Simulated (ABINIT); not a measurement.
# AlN (P6_3/mmc): G0W0 in ABINIT against the k mesh, part 2 of 2

Aim: move the k mesh of a G0W0 run on AlN (P6_3/mmc) over a wide range.

ABINIT 10.8.3; LDA and many-body steps on it, plane waves. Known limits of the many-body steps: not at the basis limit; coarse k mesh.

So far. Step 5 (Empty states on the mesh, 6×6×4 mesh, 28 bands): On this mesh the gap is 3.298 eV. Step 6 (Screening, 3×3×1 mesh, 24 bands, screening to 106.1 eV): Local fields lower ε∞ by 7 %. On a Γ-centred mesh this coarse the value itself is usually too large, while a short band sum pulls it down.

**8. Screening, 3×3×2 mesh, 24 bands, screening to 106.1 eV**

This step: RPA screening on LDA, plane waves, norm-conserving pseudopotentials.

File run.abi:

```
acell 3*1.0 Angstrom
rprim 
  3.312115741816 -0.000000000004 0.000000000000
  -1.656057870905 2.868376372688 0.000000000000
  0.000000000000 0.000000000000 4.187563000000
ntypat 2
znucl 13 7
natom 4
typat 1 1 2 2
xred 
  0.333333333333 0.666666666667 0.750000000000
  0.666666666667 0.333333333333 0.250000000000
  0.333333333333 0.666666666667 0.250000000000
  0.666666666667 0.333333333333 0.750000000000
pp_dirpath "pseudos"
pseudos "Al.upf, N.upf"
ecut 36
ngkpt 3 3 2
nshiftk 1
shiftk 0 0 0
kptopt 1
chksymbreak 0
istwfk *1
occopt 1
irdwfk 1
optdriver 3
nband 24
ecuteps 3.9
inclvkb 2
awtr 1
symchi 1
indata_prefix "in"
outdata_prefix "out"
tmpdata_prefix "tmp"
```

Run with:

```sh
$ OMP_NUM_THREADS=1 mpirun -n 4 abinit run.abi > log
```

Numbers of over 12 decimals in the logs are rounded to 6 here.

The program printed:

```text
.Version 10.8.3 of ABINIT. v10.8.2 released Aug 2026.

 Symmetries : space group P6_3/m m c (#194); Bravais hP (primitive hexag.)
[... echo of the input left out ...]
== DATASET  1 ==================================================================
-   mpi_nproc: 4, omp_nthreads: 1 (-1 if OMP is not activated)

--- !DatasetInfo
iteration_state: {dtset: 1, }
dimensions: {natom: 4, nkpt: 6, mband: 24, nsppol: 1, nspinor: 1, nspden: 1, mpw: 2794, }
cutoff_energies: {ecut:  36.0, pawecutdg:  -1.0, }
electrons: {nelect:   1.60000000E+01, charge:   0.00000000E+00, occopt:   1.00000000E+00, tsmear:   1.00000000E-02, }

 SCREENING: Calculation of the susceptibility and dielectric matrices

 Based on a program developped by R.W. Godby, V. Olevano, G. Onida, and L. Reining.
 Incorporated in ABINIT by V. Olevano, G.-M. Rignanese, and M. Torrent.
.Using double precision arithmetic ; gwpc =  8

[... cell and pseudopotentials left out ...]
--------------------------------------------------------------------------------

 ==== K-mesh for the wavefunctions ====
 Number of points in the irreducible wedge :     6
[... list of points left out ...]
 Together with 24 symmetry operations and time-reversal symmetry
 yields    18 points in the full Brillouin Zone.

 ==== Q-mesh for the screening function ====
 Number of points in the irreducible wedge :     6
[... list of points left out ...]
 Together with 24 symmetry operations and time-reversal symmetry
 yields    18 points in the full Brillouin Zone.

 setmesh: FFT mesh size selected  =    24x   24x   30
          total number of points  =        17280

 vcoul_init : cutoff-mode = AUXILIARY_FUNCTION
 q-points for optical limit:   1
     1)      0.000010    0.000020    0.000030

- screening: taking advantage of time-reversal symmetry
- Maximum band index for partially occupied states nbvw = 8
- Remaining bands to be divided among processors   nbcw = 16
- Number of bands treated by each node ~4

 Number of electrons calculated from density =   16.0000; Expected =   16.0000
 average of density, n =  0.059596
 r_s =    1.5882
 omega_plasma =   23.5486 [eV]

 calculating chi0 at frequencies [eV] :
  1    0.000000E+00    0.000000E+00
  2    0.000000E+00    2.354864E+01

--------------------------------------------------------------------------------
  q-point number  1        q = ( 0.000000, 0.000000, 0.000000) [r.l.u.]
--------------------------------------------------------------------------------
[... chi0 elements left out ...]
 For q-point:  0.000010 0.000020 0.000030
  dielectric constant =   4.8214
  dielectric constant without local fields =   5.2320

  Average fulfillment of the sum rule on Im[epsilon] for q-point    1 :     30.39  [%]
[... wings left out ...]
  q-point number  2        q = ( 0.333333, 0.000000, 0.000000) [r.l.u.]
--------------------------------------------------------------------------------
[... chi0 elements left out ...]
  Average fulfillment of the sum rule on Im[epsilon] for q-point    2 :     48.86  [%]

 [... 4 further q-points ...]
```

The job ended after 2.4 s (4 MPI ranks of Arm Neoverse V2, shared host; peak memory 0.1 GiB).

Numbers from this step:

| Quantity | Value |
| --- | --- |
| ε∞ with local fields, on this mesh, along the program's q direction | 4.821 |
| the same without local fields | 5.232 |
| plasma frequency | 23.55 eV |
| plane waves in the screening matrix | 97 |

**9. 3×3×2**

The self-energy is evaluated for the states that the input lists, and the levels follow from it, in one-shot runs by the linearised quasiparticle equation.

This step: G0W0 on LDA, plane waves, norm-conserving pseudopotentials.

Edit run.abi of step 8 so:

```diff
@@ -25,8 +25,15 @@
 irdwfk 1
-optdriver 3
+optdriver 4
 nband 24
+gwcalctyp 0
+ecutsigx 36
+symsigma 1
+nkptgw 1
+kptgw 
+  0.0000000000 0.0000000000 0.0000000000
+bdgw 
+  6 10
 ecuteps 3.9
-inclvkb 2
-awtr 1
-symchi 1
+irdscr 1
+ppmodel 1
 indata_prefix "in"
```

The program printed:

```text
.Version 10.8.3 of ABINIT. v10.8.2 released Aug 2026.

 Symmetries : space group P6_3/m m c (#194); Bravais hP (primitive hexag.)
[... echo of the input left out ...]
== DATASET  1 ==================================================================
-   mpi_nproc: 4, omp_nthreads: 1 (-1 if OMP is not activated)

--- !DatasetInfo
iteration_state: {dtset: 1, }
dimensions: {natom: 4, nkpt: 6, mband: 24, nsppol: 1, nspinor: 1, nspden: 1, mpw: 2794, }
cutoff_energies: {ecut:  36.0, pawecutdg:  -1.0, }
electrons: {nelect:   1.60000000E+01, charge:   0.00000000E+00, occopt:   1.00000000E+00, tsmear:   1.00000000E-02, }

 SIGMA: Calculation of the GW corrections

 Based on a program developped by R.W. Godby, V. Olevano, G. Onida, and L. Reining.
 Incorporated in ABINIT by V. Olevano, G.-M. Rignanese, and M. Torrent.
.Using double precision arithmetic ; gwpc =  8

[... cell and pseudopotentials left out ...]
--------------------------------------------------------------------------------

 ==== K-mesh for the wavefunctions ====
 Number of points in the irreducible wedge :     6
[... list of points left out ...]
 Together with 24 symmetry operations and time-reversal symmetry
 yields    18 points in the full Brillouin Zone.

 ==== Q-mesh for screening function ====
 Number of points in the irreducible wedge :     6
[... list of points left out ...]
 Together with 24 symmetry operations and time-reversal symmetry
 yields    18 points in the full Brillouin Zone.

 vcoul_init : cutoff-mode = AUXILIARY_FUNCTION
 q-points for optical limit:   1
     1)      0.000010    0.000020    0.000030
 setmesh: FFT mesh size selected  =    36x   36x   48
          total number of points  =        62208

 Number of electrons calculated from density =   16.0000; Expected =   16.0000
[...]
number of q-points in IBZ                           6
 number of symmetry operations                      24
 number of k-points in BZ                           18
 number of q-points in BZ                           18
 number of frequencies for dSigma/dE                 9
 frequency step for dSigma/dE [eV]                0.25
 number of omega for Sigma on real axis              0
 max omega for Sigma on real axis  [eV]           0.00
 zcut for avoiding poles [eV]                     0.10

 EPSILON^-1 parameters (SCR file):
 dimension of the eps^-1 matrix on file             97
 dimension of the eps^-1 matrix used                97
 number of plane-waves for wavefunctions          2763
 number of bands                                    24
 number of q-points in IBZ                           6
 number of frequencies                               2
 number of real frequencies                          1
 number of imag frequencies                          1

 matrix elements of self-energy operator (all in [eV])

 Perturbative Calculation

--- !SelfEnergy_ee
iteration_state: {dtset: 1, }
kpoint     : [   0.000,    0.000,    0.000, ]
spin       : 1
KS_gap     :    3.298
QP_gap     :    4.492
Delta_QP_KS:    1.194
data: !SigmaeeData |
     Band     E0 <VxcDFT>   SigX SigC(E0)      Z dSigC/dE  Sig(E)    E-E0       E
        6   5.877 -16.550 -20.610   4.133   0.797  -0.255 -16.492   0.058   5.935
        7   5.877 -16.550 -20.610   4.133   0.797  -0.255 -16.492   0.058   5.935
        8   7.479 -17.371 -20.916   3.877   0.799  -0.251 -17.106   0.265   7.744
        9  10.777 -12.544  -7.617  -3.157   0.825  -0.212 -11.085   1.459  12.236
       10  11.740 -10.531  -5.315  -3.359   0.838  -0.193  -8.975   1.556  13.295

== END DATASET(S) ==============================================================
================================================================================

 -outvars: echo values of variables after computation  --------
           etotal      0.0000000000E+00
            nband          24
             nkpt           6
          spgroup         194
 [... the other variables as echoed above ...]

 Calculation completed.
```

Wall time 2 s (4 MPI ranks); peak memory 0.11 GiB; 7.6 s of CPU time.

Numbers from this step:

| Item | Value |
| --- | --- |
| G0W0 gap on the points computed | 4.492 eV |
| starting gap on the mesh | 3.298 eV |
| k of the valence top | 0, 0, 0 |
| k of the conduction bottom | 0, 0, 0 |
| Z at the valence top | 0.799 |
| Z at the conduction bottom | 0.825 |
| least direct G0W0 gap on the computed points | 4.492 eV |

The gap on the mesh goes from 3.30 eV to 4.49 eV, a correction of +1.19 eV.

**10. Screening, 3×3×4 mesh, 24 bands, screening to 106.1 eV**

This step: RPA screening on LDA, plane waves, norm-conserving pseudopotentials.

Edit run.abi of step 9 so:

```diff
@@ -17,3 +17,3 @@
 ecut 36
-ngkpt 3 3 2
+ngkpt 3 3 4
 nshiftk 1
@@ -25,15 +25,8 @@
 irdwfk 1
-optdriver 4
+optdriver 3
 nband 24
-gwcalctyp 0
-ecutsigx 36
-symsigma 1
-nkptgw 1
-kptgw 
-  0.0000000000 0.0000000000 0.0000000000
-bdgw 
-  6 10
 ecuteps 3.9
-irdscr 1
-ppmodel 1
+inclvkb 2
+awtr 1
+symchi 1
 indata_prefix "in"
```

The program printed:

```text
.Version 10.8.3 of ABINIT. v10.8.2 released Aug 2026.

 Symmetries : space group P6_3/m m c (#194); Bravais hP (primitive hexag.)
[... echo of the input left out ...]
== DATASET  1 ==================================================================
-   mpi_nproc: 4, omp_nthreads: 1 (-1 if OMP is not activated)

--- !DatasetInfo
iteration_state: {dtset: 1, }
dimensions: {natom: 4, nkpt: 9, mband: 24, nsppol: 1, nspinor: 1, nspden: 1, mpw: 2799, }
cutoff_energies: {ecut:  36.0, pawecutdg:  -1.0, }
[...]
--------------------------------------------------------------------------------
[... chi0 elements left out ...]
 For q-point:  0.000010 0.000020 0.000030
  dielectric constant =   4.7402
  dielectric constant without local fields =   5.1496

  Average fulfillment of the sum rule on Im[epsilon] for q-point    1 :     30.22  [%]
[... wings left out ...]
  q-point number  2        q = ( 0.333333, 0.000000, 0.000000) [r.l.u.]
--------------------------------------------------------------------------------
[... chi0 elements left out ...]
  Average fulfillment of the sum rule on Im[epsilon] for q-point    2 :     48.91  [%]

 [... 7 further q-points ...]
```

The job ended after 3.3 s (4 MPI ranks; peak memory 0.46 GiB; 13 s of CPU time).

This step gave:

| Item | Value |
| --- | --- |
| ε∞ with local fields, on this mesh, along the program's q direction | 4.740 |
| the same without local fields | 5.150 |
| plasma frequency | 23.55 eV |
| plane waves in the screening matrix | 97 |

**11. 3×3×4**

This step: G0W0 on LDA, plane waves, norm-conserving pseudopotentials.

Edit run.abi of step 10 so:

```diff
@@ -25,8 +25,15 @@
 irdwfk 1
-optdriver 3
+optdriver 4
 nband 24
+gwcalctyp 0
+ecutsigx 36
+symsigma 1
+nkptgw 1
+kptgw 
+  0.0000000000 0.0000000000 0.0000000000
+bdgw 
+  6 10
 ecuteps 3.9
-inclvkb 2
-awtr 1
-symchi 1
+irdscr 1
+ppmodel 1
 indata_prefix "in"
```

The program printed:

```text
.Version 10.8.3 of ABINIT. v10.8.2 released Aug 2026.

 Symmetries : space group P6_3/m m c (#194); Bravais hP (primitive hexag.)
[... echo of the input left out ...]
== DATASET  1 ==================================================================
-   mpi_nproc: 4, omp_nthreads: 1 (-1 if OMP is not activated)

--- !DatasetInfo
iteration_state: {dtset: 1, }
dimensions: {natom: 4, nkpt: 9, mband: 24, nsppol: 1, nspinor: 1, nspden: 1, mpw: 2799, }
cutoff_energies: {ecut:  36.0, pawecutdg:  -1.0, }
[...]
8   7.479 -17.370 -20.617   3.653   0.803  -0.245 -17.043   0.327   7.806
        9  10.777 -12.544  -7.781  -2.981   0.828  -0.208 -11.068   1.476  12.253
       10  11.740 -10.532  -5.350  -3.283   0.841  -0.189  -8.935   1.596  13.336

== END DATASET(S) ==============================================================
================================================================================

 -outvars: echo values of variables after computation  --------
           etotal      0.0000000000E+00
            nband          24
             nkpt           9
          spgroup         194
 [... the other variables as echoed above ...]

 Calculation completed.
```

Wall time 2.1 s (4 MPI ranks); peak memory 0.12 GiB; 7.9 s of CPU time.

Numbers from this step:

| Item | Value |
| --- | --- |
| G0W0 gap on the points computed | 4.447 eV |
| starting gap on the mesh | 3.298 eV |
| k of the valence top | 0, 0, 0 |
| k of the conduction bottom | 0, 0, 0 |
| least direct G0W0 gap on the computed points | 4.447 eV |

Against the run before, the gap moves by −0.045 eV.

**12. Screening, 6×6×4 mesh, 24 bands, screening to 106.1 eV**

This step: RPA screening on LDA, plane waves, norm-conserving pseudopotentials.

Edit run.abi of step 11 so:

```diff
@@ -17,3 +17,3 @@
 ecut 36
-ngkpt 3 3 4
+ngkpt 6 6 4
 nshiftk 1
@@ -25,15 +25,8 @@
 irdwfk 1
-optdriver 4
+optdriver 3
 nband 24
-gwcalctyp 0
-ecutsigx 36
-symsigma 1
-nkptgw 1
-kptgw 
-  0.0000000000 0.0000000000 0.0000000000
-bdgw 
-  6 10
 ecuteps 3.9
-irdscr 1
-ppmodel 1
+inclvkb 2
+awtr 1
+symchi 1
 indata_prefix "in"
```

The program printed:

```text
.Version 10.8.3 of ABINIT. v10.8.2 released Aug 2026.

 Symmetries : space group P6_3/m m c (#194); Bravais hP (primitive hexag.)
[... echo of the input left out ...]
== DATASET  1 ==================================================================
-   mpi_nproc: 4, omp_nthreads: 1 (-1 if OMP is not activated)

--- !DatasetInfo
iteration_state: {dtset: 1, }
dimensions: {natom: 4, nkpt: 21, mband: 24, nsppol: 1, nspinor: 1, nspden: 1, mpw: 2799, }
cutoff_energies: {ecut:  36.0, pawecutdg:  -1.0, }
[...]
--------------------------------------------------------------------------------
[... chi0 elements left out ...]
 For q-point:  0.000010 0.000020 0.000030
  dielectric constant =   4.4366
  dielectric constant without local fields =   4.8256

  Average fulfillment of the sum rule on Im[epsilon] for q-point    1 :     30.34  [%]
[... wings left out ...]
  q-point number  2        q = ( 0.166667, 0.000000, 0.000000) [r.l.u.]
--------------------------------------------------------------------------------
[... chi0 elements left out ...]
  Average fulfillment of the sum rule on Im[epsilon] for q-point    2 :     63.03  [%]

 [... 19 further q-points ...]
```

Run time: 13 s. Hardware: 4 MPI ranks; peak memory 0.67 GiB.

Numbers from this step:

* ε∞ with local fields, on this mesh, along the program's q direction: 4.437
* the same without local fields: 4.826
* plasma frequency: 23.55 eV
* plane waves in the screening matrix: 97

**13. 6×6×4**

This step: G0W0 on LDA, plane waves, norm-conserving pseudopotentials.

Edit run.abi of step 12 so:

```diff
@@ -25,8 +25,15 @@
 irdwfk 1
-optdriver 3
+optdriver 4
 nband 24
+gwcalctyp 0
+ecutsigx 36
+symsigma 1
+nkptgw 1
+kptgw 
+  0.0000000000 0.0000000000 0.0000000000
+bdgw 
+  6 10
 ecuteps 3.9
-inclvkb 2
-awtr 1
-symchi 1
+irdscr 1
+ppmodel 1
 indata_prefix "in"
```

The program printed:

```text
.Version 10.8.3 of ABINIT. v10.8.2 released Aug 2026.

 Symmetries : space group P6_3/m m c (#194); Bravais hP (primitive hexag.)
[... echo of the input left out ...]
== DATASET  1 ==================================================================
-   mpi_nproc: 4, omp_nthreads: 1 (-1 if OMP is not activated)

--- !DatasetInfo
iteration_state: {dtset: 1, }
dimensions: {natom: 4, nkpt: 21, mband: 24, nsppol: 1, nspinor: 1, nspden: 1, mpw: 2799, }
cutoff_energies: {ecut:  36.0, pawecutdg:  -1.0, }
[...]
8   7.479 -17.371 -21.074   3.813   0.800  -0.250 -17.283   0.088   7.567
        9  10.777 -12.551  -7.908  -3.012   0.826  -0.210 -11.203   1.348  12.124
       10  11.740 -10.541  -5.492  -3.279   0.840  -0.191  -9.055   1.486  13.226

== END DATASET(S) ==============================================================
================================================================================

 -outvars: echo values of variables after computation  --------
           etotal      0.0000000000E+00
            nband          24
             nkpt          21
          spgroup         194
 [... the other variables as echoed above ...]

 Calculation completed.
```

The job ended after 2.4 s (4 MPI ranks; peak memory 0.18 GiB; 9.3 s of CPU time).

Numbers from this step:

- G0W0 gap on the points computed: 4.557 eV
- starting gap on the mesh: 3.298 eV
- k of the valence top: 0, 0, 0
- k of the conduction bottom: 0, 0, 0
- least direct G0W0 gap on the computed points: 4.557 eV

Against the run before, the gap moves by +0.110 eV.

**14. Side by side**

Times are wall times on 4 MPI ranks of Arm Neoverse V2, shared host, good to a factor of about two. A run's time includes the screening step that it read.

```
  run   mesh  bands  screening cutoff (eV)  DFT gap (eV)  gap on the mesh (eV)  direct (eV)  ε∞ used   time
3×3×1  3×3×1     24                  106.1         3.298                 4.438        4.438     5.24  3.9 s
3×3×2  3×3×2     24                  106.1         3.298                 4.492        4.492     4.82  4.4 s
3×3×4  3×3×4     24                  106.1         3.298                 4.447        4.447     4.74  5.4 s
6×6×4  6×6×4     24                  106.1         3.298                 4.557        4.557     4.44   16 s
```

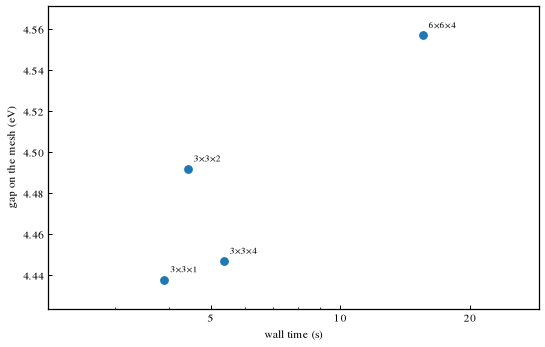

Result against wall time.

**15. What came out**

```yaml
3x3x1: 4.438 eV
3x3x2: 4.492 eV
3x3x4: 4.447 eV
6x6x4: 4.557 eV
known_limits: not at the basis limit; coarse k mesh
```

The setting moved: k mesh. From 3×3×1 to 6×6×4 the gap moves by +0.12 eV, for 4.0 times the time. The last step still moves it by +0.110 eV. Bands and screening cutoff are coupled, so a series along one setting does not show full convergence. Bands and cutoff are finite, so the gap is not at the basis limit. The miss can reach some tenths of an eV and take either sign; the mesh is an error of its own. In the G0W0 runs levels were corrected at 1 k point alone, so a gap called «on the mesh» is the least over those, and an edge elsewhere would be missed. The 3×3×1 mesh is coarse for this cell, which bears on the long-range parts of exchange and screening.

[Paths, hosts, dates, memory and timing lines, banners, echoed tables and standing remarks are left out of the program output.]

[Logs are printed without paths, hosts, clocks, repeated set-up lines and the standing remarks that a program may print on its own settings, such as how far it seeks lower states.]

[Runs of the session that timed out or met a known fault of the program may be left out.]

[Hosts, paths, dates, database ids (printed as entryN), source tags and the programs' standing remarks are cut or masked in the printed files.]

[G0W0 gaps are taken among the corrected bands and points alone; a level outside them can change the order at an edge.]

[Where the unnamed code stands beside ABINIT at settings called matched, ABINIT's density can come from a denser mesh and the files from another edition; pairs whose starting gaps differed by over 0.03 eV were left out, so agreement reads better than it is.]
